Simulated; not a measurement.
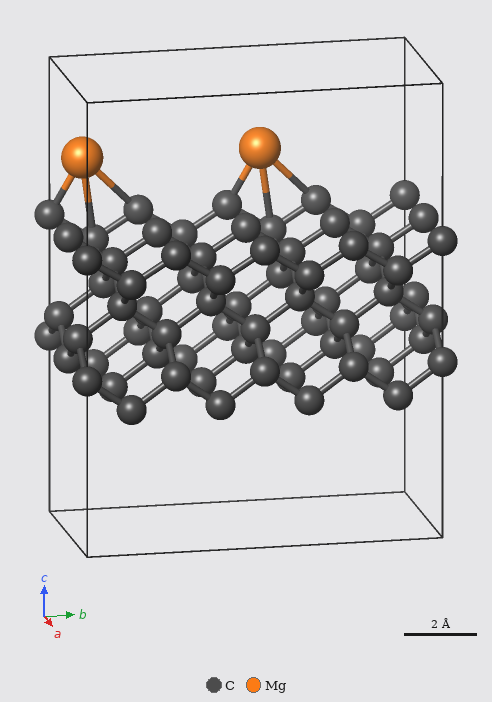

*The structure as given in the input (ball-and-stick view of the 1 × 2 repeat of the cell, with the vacuum cut short, seen slightly off an axis). An atom can appear more than once, as a periodic image.*

# Geometry relaxation, with input and output: MgC24 (part 1 of 2)

The run: geometry relaxation of MgC24 (slab, 25 atoms in the cell). Method and program: DFT PBE, scalar-relativistic, plane waves, PAW, PAW set soft_1, no spin polarisation.

The structure derives from an entry of the Crystallography Open Database. The input holds or restrains some coordinates. Forces given for the steps count only the free coordinates.

Input:
```yaml
crystal:
  lattice:
    - [5.0509324483, 0.0, 0.0]
    - [0.0, 5.0509324483, 0.0]
    - [0.0, 0.0, 19.875493353]
  atoms:
    - { symbol: C, position: [0.0, 0.25, 0.201252866] }
    - { symbol: C, position: [0.0, 0.75, 0.201252866] }
    - { symbol: C, position: [0.5, 0.25, 0.201252866] }
    - { symbol: C, position: [0.5, 0.75, 0.201252866] }
    - { symbol: C, position: [0.0, 0.0, 0.2461768903] }
    - { symbol: C, position: [0.0, 0.5, 0.2461768903] }
    - { symbol: C, position: [0.5, 0.0, 0.2461768903] }
    - { symbol: C, position: [0.5, 0.5, 0.2461768903] }
    - { symbol: C, position: [0.25, 0.0, 0.2911009146] }
    - { symbol: C, position: [0.25, 0.5, 0.2911009146] }
    - { symbol: C, position: [0.75, 0.0, 0.2911009146] }
    - { symbol: C, position: [0.75, 0.5, 0.2911009146] }
    - { symbol: C, position: [0.25, 0.25, 0.3350346563] }
    - { symbol: C, position: [0.25, 0.75, 0.3350346563] }
    - { symbol: C, position: [0.75, 0.25, 0.3350346563] }
    - { symbol: C, position: [0.75, 0.75, 0.3350346563] }
    - { symbol: C, position: [0.0, 0.25, 0.3821901768] }
    - { symbol: C, position: [0.0, 0.75, 0.3821901768] }
    - { symbol: C, position: [0.5, 0.25, 0.3821901768] }
    - { symbol: C, position: [0.5, 0.75, 0.3821901768] }
    - { symbol: C, position: [0.0, 0.0, 0.4213980103] }
    - { symbol: C, position: [0.0, 0.5, 0.4213980103] }
    - { symbol: C, position: [0.5, 0.0, 0.4213980103] }
    - { symbol: C, position: [0.5, 0.5, 0.4213980103] }
    - { symbol: Mg, position: [0.0833333333, 0.1666666667, 0.5071123839] }
basis:
  ecutwfc: 420
kpoints:
  mp_grid: { grid: [5, 5, 1] }
hamiltonian:
  xc: pbe
  pseudopotentials: { kind: paw, paw: { folder: soft_1 } }
scf:
  occupations: { method: gaussian, width: 0.05 }
output:
  forces: true
  eigenvalues: true
  write_density: true
  write_potential: true
  elf: true
  volumetric_format: npy
relax:
  adjacent_minimum: "off"
  f_tol: 0.025
  max_steps: 16
  constraints:
    - { sites: [0, 1, 2, 3, 4, 5, 6, 7, 8, 9, 10, 11, 12, 13, 14, 15, 16, 17, 18, 19, 20, 21, 22, 23] }
    - { sites: [24], fix: xy }
efield:
  axis: 3
  dipole_correction: true
  ramp_width: 0.04
```

Launched with:
```bash
dft run input.yaml --threads 2 --pin off --max-ram 6144MiB --backend cpu --events-out ev --progress --plain --runs-dir out
```

The program's output:
```
Engine: dft, aarch64-unknown-linux-gnu
Pseudopotentials: kind: paw
Pseudopotential: C, paw, valence charge 4, recommended cutoff 420 eV (normal), [file]
Pseudopotential: Mg, paw, valence charge 10, recommended cutoff 420 eV (normal), [file]
Functional definition: PBE
  parameter kappa = 0.804
  parameter beta = 0.06672455060314922
  exchange = pbe_x(kappa = kappa, mu = beta*pi^2/3)
  correlation = pbe_c(beta = beta)
Crystal: 25 atoms, lattice volume = 507.062 Å³
Basis set: ecut = 420 eV, 9935 PW (Γ), exchange–correlation on 72×72×270 points (8 copies of the dense FFT grid, shifted against one another)
Bands: 78, of which v1, the nominal top of the filled ones, is band 53 counted from 1 (52 counted from 0)
Symmetry: 1 space group operations
Space group: P1 (ITA 1), of the structure as read, at distance tolerance 8.0e-5 Å
k-points: 13 of 25 (time reversal used)
Non-local potential: C, projectors of the file, l = 0: 2, l = 1: 2, l = 2: 1
Non-local potential: Mg, projectors of the file, l = 0: 3, l = 1: 2, l = 2: 1
PAW form: soft (Blöchl's): semilocal exchange-correlation on the pseudo side does not see the compensation charge
PAW one-centre angular grid: C, 110 points (default); XC on 64 Gauss nodes
PAW one-centre angular grid: Mg, 110 points (default); XC on 64 Gauss nodes
Initial density: superposition of atomic densities (neutral atoms: chi_scale 0, normalization atom)
Initial wavefunctions: pseudopotential atomic-orbital guess
Functional: x = pbe(κ = 0.804, μ = 0.2195149727645171), c = pbe(β = 0.06672455060314922)
SCF iter   1: F=—  HF=-7927.509349 eV  |F-HF|=—  |Δ(HF+E_count)|=         —  Δρ=7.10e-2  dr2=2.79e1  ethr=3.10e-3  p=-0.000 e·Å  D=-3.85e-7 V/Å  ΔV_dip=0.00 eV  dr2_dipole=2.75e0  V_vac-E_F(+/−)=8.29/8.29 eV  ⟨swp⟩=9.3  Hψ=5762  notcnv=0  defer=100
efield: sawtooth ramp at fractional position 0.8342 (placed from the atoms, in the widest stretch of the axis that holds none; the zero of the levels goes with the place), width 0.0400; the density the first Hamiltonian is built on has a dipole p = -0.000 e·Å; the dipole correction subtracts the counter field D = -3.85e-7 V/Å, which shifts the + side's vacuum level by +0.00 eV against the − side's; the planar-averaged density in the ramp window peaks in size at 5.5e-7 e/Å³
preconditioner: auto → LDOS  [metal: Δε(μ)=0.083 eV  Ē_g=14.469 eV  σ=0.050 eV  W_gap=0.50  n_scr=84 (ndim 8)  ℏωp=16.3 eV  f_vac=0.559  D(μ)=5.12/eV (n_scr^D=20)  β→1.0]
SCF iter   2: F=—  HF=-7950.546853 eV  |F-HF|=—  |Δ(HF+E_count)|=    2.30e1  Δρ=8.29e-2  dr2=1.11e3  ethr=3.10e-3  p=1.882 e·Å  D=6.71e-1 V/Å  ΔV_dip=-13.35 eV  dr2_dipole=1.23e3  V_vac-E_F(+/−)=-4.62/8.73 eV  ⟨swp⟩=19.6  Hψ=8889  notcnv=0  defer=241  recentre
SCF iter   3: F=—  HF=-7923.402590 eV  |F-HF|=—  |Δ(HF+E_count)|=    2.71e1  Δρ=4.88e-2  dr2=1.65e1  ethr=3.10e-3  p=0.073 e·Å  D=2.59e-2 V/Å  ΔV_dip=-0.51 eV  dr2_dipole=2.86e0  V_vac-E_F(+/−)=7.69/8.19 eV  ⟨swp⟩=9.5  Hψ=5283  notcnv=0  defer=230
SCF iter   4: F=—  HF=-7919.879865 eV  |F-HF|=—  |Δ(HF+E_count)|=    3.52e0  Δρ=1.75e-2  dr2=4.20e0  ethr=3.10e-3  p=-0.250 e·Å  D=-8.92e-2 V/Å  ΔV_dip=1.77 eV  dr2_dipole=2.52e0  V_vac-E_F(+/−)=9.51/7.79 eV  ⟨swp⟩=5.4  Hψ=2551  notcnv=0  defer=223
SCF iter   5: F=—  HF=-7919.156489 eV  |F-HF|=—  |Δ(HF+E_count)|=   7.23e-1  Δρ=3.33e-3  dr2=1.49e0  ethr=3.10e-3  p=-0.252 e·Å  D=-8.99e-2 V/Å  ΔV_dip=1.79 eV  dr2_dipole=1.74e0  V_vac-E_F(+/−)=9.31/7.60 eV  ⟨swp⟩=4.8  Hψ=1639  notcnv=0  defer=223
SCF iter   6: F=—  HF=-7918.968209 eV  |F-HF|=—  |Δ(HF+E_count)|=   1.88e-1  Δρ=2.67e-3  dr2=1.14e0  ethr=1.40e-3  p=-0.130 e·Å  D=-4.65e-2 V/Å  ΔV_dip=0.92 eV  dr2_dipole=1.35e0  V_vac-E_F(+/−)=8.44/7.59 eV  ⟨swp⟩=3.6  Hψ=1208  notcnv=0  defer=224
SCF iter   7: F=—  HF=-7918.581111 eV  |F-HF|=—  |Δ(HF+E_count)|=   3.87e-1  Δρ=1.68e-3  dr2=4.42e-1  ethr=1.07e-3  p=0.201 e·Å  D=7.18e-2 V/Å  ΔV_dip=-1.43 eV  dr2_dipole=5.10e-1  V_vac-E_F(+/−)=6.11/7.59 eV  ⟨swp⟩=4.2  Hψ=1165  notcnv=0  defer=228
SCF iter   8: F=—  HF=-7918.396275 eV  |F-HF|=—  |Δ(HF+E_count)|=   1.85e-1  Δρ=1.40e-3  dr2=8.02e-2  ethr=4.17e-4  p=0.642 e·Å  D=2.29e-1 V/Å  ΔV_dip=-4.55 eV  dr2_dipole=1.30e-2  V_vac-E_F(+/−)=3.02/7.58 eV  ⟨swp⟩=7.3  Hψ=2187  notcnv=0  defer=214
SCF iter   9: F=—  HF=-7918.397101 eV  |F-HF|=—  |Δ(HF+E_count)|=   8.26e-4  Δρ=6.86e-4  dr2=2.20e-2  ethr=7.57e-5  p=0.601 e·Å  D=2.15e-1 V/Å  ΔV_dip=-4.26 eV  dr2_dipole=2.53e-2  V_vac-E_F(+/−)=3.29/7.57 eV  ⟨swp⟩=4.0  Hψ=1630  notcnv=0  defer=217
SCF iter  10: F=—  HF=-7918.394020 eV  |F-HF|=—  |Δ(HF+E_count)|=   3.08e-3  Δρ=3.85e-4  dr2=1.80e-3  ethr=2.07e-5  p=0.678 e·Å  D=2.42e-1 V/Å  ΔV_dip=-4.81 eV  dr2_dipole=5.74e-4  V_vac-E_F(+/−)=2.75/7.56 eV  ⟨swp⟩=2.8  Hψ=1080  notcnv=0  defer=217
SCF iter  11: F=—  HF=-7918.395130 eV  |F-HF|=—  |Δ(HF+E_count)|=   1.11e-3  Δρ=2.20e-4  dr2=7.51e-4  ethr=1.70e-6  p=0.692 e·Å  D=2.47e-1 V/Å  ΔV_dip=-4.91 eV  dr2_dipole=4.00e-4  V_vac-E_F(+/−)=2.64/7.55 eV  ⟨swp⟩=3.5  Hψ=1693  notcnv=0  defer=217
SCF iter  12: F=—  HF=-7918.395156 eV  |F-HF|=—  |Δ(HF+E_count)|=   2.57e-5  Δρ=1.14e-4  dr2=1.22e-4  ethr=7.09e-7  p=0.701 e·Å  D=2.50e-1 V/Å  ΔV_dip=-4.97 eV  dr2_dipole=1.42e-5  V_vac-E_F(+/−)=2.58/7.55 eV  ⟨swp⟩=2.5  Hψ=994  notcnv=0  defer=217
SCF iter  13: F=—  HF=-7918.395159 eV  |F-HF|=—  |Δ(HF+E_count)|=   3.80e-6  Δρ=6.06e-5  dr2=1.15e-4  ethr=1.15e-7  p=0.704 e·Å  D=2.51e-1 V/Å  ΔV_dip=-5.00 eV  dr2_dipole=6.26e-5  V_vac-E_F(+/−)=2.56/7.55 eV  ⟨swp⟩=2.8  Hψ=1349  notcnv=0  defer=217
SCF iter  14: F=-7918.395138 eV  HF=-7918.395150 eV  |F-HF|=1.25e-5  |Δ(HF+E_count)|=   8.90e-6  Δρ=2.42e-5  dr2=1.07e-5  ethr=1.47e-8  p=0.703 e·Å  D=2.51e-1 V/Å  ΔV_dip=-4.99 eV  dr2_dipole=3.81e-6  V_vac-E_F(+/−)=2.57/7.55 eV  ⟨swp⟩=41.1  Hψ=15734  notcnv=0
SCF 1 converged in 14 iterations: F = -7918.395138 eV  dr2 = 1.07e-5
  greatest PAW one-centre occupation: 1.000 electrons in one spin orbital (limit 2), on the Mg atom at site 24 (counted from 0), in its partial waves of l = 0
relax step   1: F+E_penalty+E_count = -7918.39513800 eV  Δ(F+E_penalty+E_count) = +0.000e0 eV  max|allowed force component| = 8.649e-2 eV/Å  Δτ_max = 0.0000 Å  (14 SCF iters, dr2 threshold 1.56e-5 eV, accepted)
Initial density: handed on by an earlier stage of this run
Initial wavefunctions: those handed on with the density
iter 1 solved again at ethr=1.67e-7 eV; its pass at ethr=3.10e-3 eV (dr2=1.77e-4 eV) is discarded
SCF iter   1: F=—  HF=-7918.395074 eV  |F-HF|=—  |Δ(HF+E_count)|=         —  Δρ=1.22e-4  dr2=1.66e-4  ethr=1.67e-7  p=0.703 e·Å  D=2.51e-1 V/Å  ΔV_dip=-4.99 eV  dr2_dipole=4.62e-6  V_vac-E_F(+/−)=2.57/7.55 eV  ⟨swp⟩=2.2  Hψ=2566  notcnv=0  defer=133
efield: sawtooth ramp at fractional position 0.8342 (handed on by an earlier solve), width 0.0400; the density the first Hamiltonian is built on has a dipole p = 0.703 e·Å; the dipole correction subtracts the counter field D = 2.51e-1 V/Å, which shifts the + side's vacuum level by -4.99 eV against the − side's; the planar-averaged density in the ramp window peaks in size at 4.9e-6 e/Å³
preconditioner: auto → LDOS  [metal: Δε(μ)=0.011 eV  Ē_g=13.022 eV  σ=0.050 eV  W_gap=0.12  n_scr=84 (ndim 8)  ℏωp=16.3 eV  f_vac=0.570  D(μ)=9.61/eV (n_scr^D=58)  β→1.0]
SCF iter   2: F=—  HF=-7918.395068 eV  |F-HF|=—  |Δ(HF+E_count)|=   5.69e-6  Δρ=5.68e-5  dr2=1.46e-4  ethr=1.56e-7  p=0.701 e·Å  D=2.50e-1 V/Å  ΔV_dip=-4.97 eV  dr2_dipole=8.05e-5  V_vac-E_F(+/−)=2.58/7.55 eV  ⟨swp⟩=2.0  Hψ=931  notcnv=0  defer=133
SCF iter   3: F=—  HF=-7918.395059 eV  |F-HF|=—  |Δ(HF+E_count)|=   9.19e-6  Δρ=4.38e-5  dr2=2.40e-5  ethr=1.38e-7  p=0.703 e·Å  D=2.51e-1 V/Å  ΔV_dip=-4.99 eV  dr2_dipole=3.17e-8  V_vac-E_F(+/−)=2.57/7.55 eV  ⟨swp⟩=2.2  Hψ=1001  notcnv=0  defer=133
SCF iter   4: F=—  HF=-7918.395380 eV  |F-HF|=—  |Δ(HF+E_count)|=   3.21e-4  Δρ=1.90e-5  dr2=3.27e-6  ethr=2.26e-8  p=0.703 e·Å  D=2.51e-1 V/Å  ΔV_dip=-4.98 eV  dr2_dipole=7.36e-10  V_vac-E_F(+/−)=2.57/7.55 eV  ⟨swp⟩=2.8  Hψ=1364  notcnv=0  defer=133
SCF iter   5: F=—  HF=-7918.395380 eV  |F-HF|=—  |Δ(HF+E_count)|=   8.52e-8  Δρ=8.82e-6  dr2=7.82e-7  ethr=3.09e-9  p=0.703 e·Å  D=2.51e-1 V/Å  ΔV_dip=-4.98 eV  dr2_dipole=5.62e-8  V_vac-E_F(+/−)=2.57/7.55 eV  ⟨swp⟩=2.3  Hψ=1183  notcnv=0  defer=133
SCF iter   6: F=—  HF=-7918.395380 eV  |F-HF|=—  |Δ(HF+E_count)|=   6.83e-8  Δρ=4.06e-6  dr2=2.30e-7  ethr=7.38e-10  p=0.703 e·Å  D=2.51e-1 V/Å  ΔV_dip=-4.98 eV  dr2_dipole=5.48e-8  V_vac-E_F(+/−)=2.57/7.55 eV  ⟨swp⟩=2.0  Hψ=1209  notcnv=0  defer=133
SCF iter   7: F=-7918.395380 eV  HF=-7918.395380 eV  |F-HF|=3.07e-8  |Δ(HF+E_count)|=   3.90e-8  Δρ=1.65e-6  dr2=3.59e-8  ethr=9.43e-11  p=0.703 e·Å  D=2.51e-1 V/Å  ΔV_dip=-4.98 eV  dr2_dipole=7.69e-9  V_vac-E_F(+/−)=2.57/7.55 eV  ⟨swp⟩=21.4  Hψ=9354  notcnv=0
SCF 2 converged in 7 iterations: F = -7918.395380 eV  dr2 = 3.59e-8
relax step   2: F+E_penalty+E_count = -7918.39538035 eV  Δ(F+E_penalty+E_count) = -2.424e-4 eV  max|allowed force component| = 3.879e-2 eV/Å  Δτ_max = 0.0037 Å  (7 SCF iters, accepted)
SCF iter   1: F=—  HF=-7918.395126 eV  |F-HF|=—  |Δ(HF+E_count)|=         —  Δρ=9.62e-5  dr2=1.13e-4  ethr=1.05e-6  p=0.703 e·Å  D=2.51e-1 V/Å  ΔV_dip=-4.98 eV  dr2_dipole=1.10e-5  V_vac-E_F(+/−)=2.57/7.55 eV  ⟨swp⟩=2.1  Hψ=1494  notcnv=0  defer=94
efield: sawtooth ramp at fractional position 0.8342 (handed on by an earlier solve), width 0.0400; the density the first Hamiltonian is built on has a dipole p = 0.703 e·Å; the dipole correction subtracts the counter field D = 2.51e-1 V/Å, which shifts the + side's vacuum level by -4.98 eV against the − side's; the planar-averaged density in the ramp window peaks in size at 4.7e-6 e/Å³
preconditioner: auto → LDOS  [metal: Δε(μ)=0.011 eV  Ē_g=13.021 eV  σ=0.050 eV  W_gap=0.12  n_scr=84 (ndim 8)  ℏωp=16.3 eV  f_vac=0.570  D(μ)=9.61/eV (n_scr^D=58)  β→1.0]
SCF iter   2: F=—  HF=-7918.395115 eV  |F-HF|=—  |Δ(HF+E_count)|=   1.13e-5  Δρ=3.72e-5  dr2=5.45e-5  ethr=1.06e-7  p=0.702 e·Å  D=2.50e-1 V/Å  ΔV_dip=-4.98 eV  dr2_dipole=3.07e-5  V_vac-E_F(+/−)=2.57/7.55 eV  ⟨swp⟩=2.0  Hψ=1423  notcnv=0  defer=117
SCF iter   3: F=—  HF=-7918.395442 eV  |F-HF|=—  |Δ(HF+E_count)|=   3.27e-4  Δρ=2.93e-5  dr2=1.61e-5  ethr=5.14e-8  p=0.703 e·Å  D=2.51e-1 V/Å  ΔV_dip=-4.99 eV  dr2_dipole=2.45e-6  V_vac-E_F(+/−)=2.57/7.55 eV  ⟨swp⟩=2.0  Hψ=1049  notcnv=0  defer=117
SCF iter   4: F=—  HF=-7918.395440 eV  |F-HF|=—  |Δ(HF+E_count)|=   1.50e-6  Δρ=1.63e-5  dr2=3.25e-6  ethr=1.52e-8  p=0.703 e·Å  D=2.51e-1 V/Å  ΔV_dip=-4.98 eV  dr2_dipole=1.31e-7  V_vac-E_F(+/−)=2.57/7.55 eV  ⟨swp⟩=2.0  Hψ=1308  notcnv=0  defer=117
SCF iter   5: F=—  HF=-7918.395440 eV  |F-HF|=—  |Δ(HF+E_count)|=   1.63e-7  Δρ=6.57e-6  dr2=5.33e-7  ethr=3.07e-9  p=0.703 e·Å  D=2.51e-1 V/Å  ΔV_dip=-4.98 eV  dr2_dipole=5.40e-8  V_vac-E_F(+/−)=2.57/7.55 eV  ⟨swp⟩=2.0  Hψ=880  notcnv=0  defer=117
SCF iter   6: F=-7918.395440 eV  HF=-7918.395440 eV  |F-HF|=7.60e-8  |Δ(HF+E_count)|=   3.31e-8  Δρ=2.20e-6  dr2=7.60e-8  ethr=9.43e-11  p=0.703 e·Å  D=2.51e-1 V/Å  ΔV_dip=-4.98 eV  dr2_dipole=2.42e-8  V_vac-E_F(+/−)=2.57/7.55 eV  ⟨swp⟩=17.8  Hψ=9918  notcnv=0
SCF 3 converged in 6 iterations: F = -7918.395440 eV  dr2 = 7.60e-8
relax step   3: F+E_penalty+E_count = -7918.39544024 eV  Δ(F+E_penalty+E_count) = -5.989e-5 eV  max|allowed force component| = 8.984e-4 eV/Å  Δτ_max = 0.0030 Å  (6 SCF iters, accepted)
```

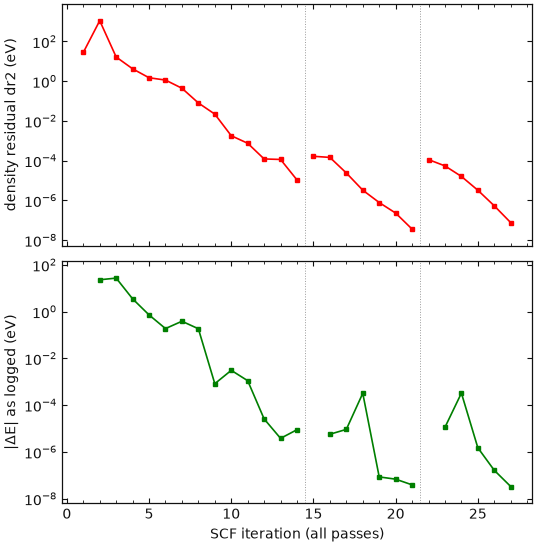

*Convergence of the self-consistent field: density residual dr2 and size of the energy change against the SCF iteration. The dotted lines part the SCF passes of the relaxation: geometry steps, rejected trials and re-solves on a re-selected basis.*

The passes take 14, 7 and 6 iterations.

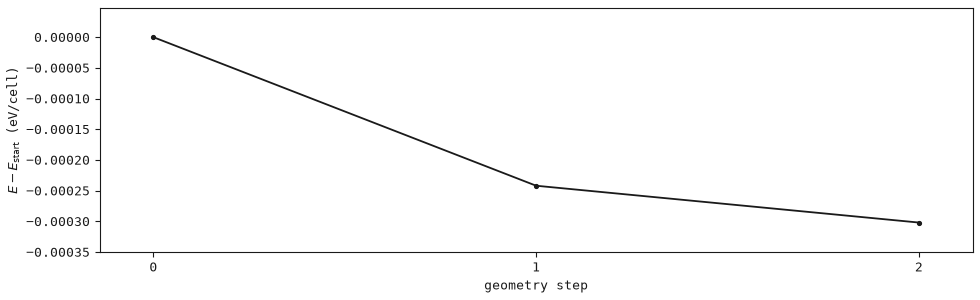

*Progress of the restrained relaxation, step by step (the first geometry is step 0 here and step 1 in the log).*

Over 2 geometry steps the energy falls by 0.3 meV per cell of the calculation. Largest force component: 0.086 eV/Å at the start, 0.0009 eV/Å at the end. The largest move is that of Mg25, 0.007 Å. C stays in place. The cell stays as it was. Distances before and after: C17–Mg25 2.553 → 2.560 Å, C21–Mg25 1.946 → 1.952 Å, C22–Mg25 2.432 → 2.437 Å. (Atoms are counted from 1 in the order of the input.)

```
WARN: The output density's exchange-correlation potential varies sharply where the density is thin. Do not read a vacuum level from v_tot or v_xc, or from such a field of the output density. On a cell that repeats whose density bears no net charge and no dipole along the vacuum's axis use v_es (v_loc + v_h of the components); under efield.dipole_correction with no amplitude use v_es + v_field, which holds any external_charges[].barrier, or the levels of the report's work_function block, which leave it out; under a non-zero efield.amplitude the vacuum is tilted and has no level; on a cell that repeats and bears such a dipole with no correction it is tilted too, and efield.dipole_correction with no amplitude gives each side of its ramp a level where efield: is served; in a cell that repeats whose density bears a net charge (total_charge, or a fill off its count) it is curved and has none; of a slab under crystal.periodic whose density bears no net charge use v_es, which has a level on each side, short of where the two are joined; of another it falls or rises all the way out and has none; of a slab beside external_charges read slab_vacuum_level instead, which it has where they leave it neutral. The grid or the basis barely resolves most such structure, and the values can differ between equally converged runs; as a rule a tighter scf.convergence.dr2_threshold does not remove it. Where the density itself ripples (under the LDA too) a higher basis.ecutwfc lessens it. The files hold the spikes' plane waves up to the density's cutoff. Files: v_tot_of_output_density and the like, and their columns of v_z.tsv (output.write_potential); v_xc_of_output_density and the like, and their columns of v_comp_z.tsv (output.write_potential_components). Measured: with its Gaussian average of σ = 0.25 Å subtracted twice, the exchange-correlation potential is over 0.1 eV at 61 of the grid points where the equally averaged density (valence and model cores) is under 1e-3 e/Å³, and 0.189 eV at the most among them, at an averaged density of 8.7e-8 e/Å³. The input density's (outcome.potential() and, of a run that writes arrays, v_tot and v_xc) is over 0.1 eV, so measured, at 28 points of its own thin density, 0.183 eV at the most. See output.write_potential in the manual, Limitations
SCF converged after 6 iterations
Free energy (F): -7918.395440 eV
Harris-Foulkes:  -7918.395440 eV  (|F-HF|=7.60e-8)
Internal energy: -7918.383417 eV  (E = F + TS)
E sigma→0 (E₀):  -7918.389429 eV
Entropy (-TS):   -0.012023 eV (-0.481 meV/atom)
Fermi energy:    0.324623 eV
Dipole field:    D = 0.250617 V/Å  (p = 0.702280 e·Å, saw-weighted, corrected)
Work function:   Φ+ = 2.5698 eV   Φ− = 7.5510 eV
Levels:          The Fermi level and band energies are counted from a zero that moves with the ramp; work functions are not
```

Cost: the PBE relaxation behind this (25 atoms in its input) took 3.4 min on 2 threads of Arm Neoverse N1, with a peak memory of 0.98 GiB. The host was shared, and the program was a development build.
